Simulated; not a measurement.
# Relaxation around Mo on the Si site in SiC

Mo on the Si site in SiC, a crystal with space group P6₃mc: neutral, in a supercell of 108 atoms. The atoms were relaxed with r²SCAN.

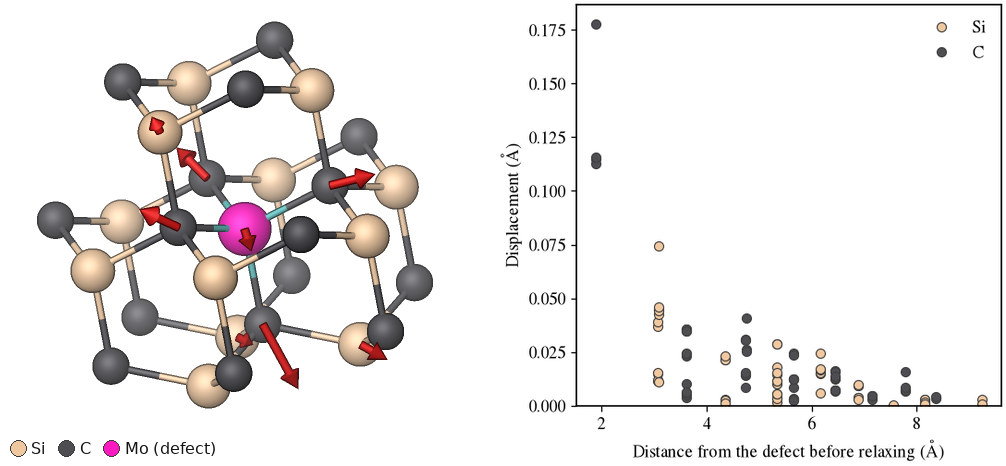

Left: the surroundings of the defect before relaxing, with arrows 8 times as long as the displacements. Right: how far each other atom moves.

The nearest neighbours of the Mo atom are four C. Their distance from it grows from 1.89 to 2.01 Å on average. The largest displacement of another atom is 0.18 Å; beyond 4.6 Å, half the shortest distance between a defect and its periodic image, no atom moves by more than 0.05 Å.

The run (relaxation of atoms, r2SCAN, Si53MoC54, 108 atoms, k-mesh 1×1×1, cutoff 500 eV) took 5.8 min on 4 threads of Arm Neoverse V1, shared host.
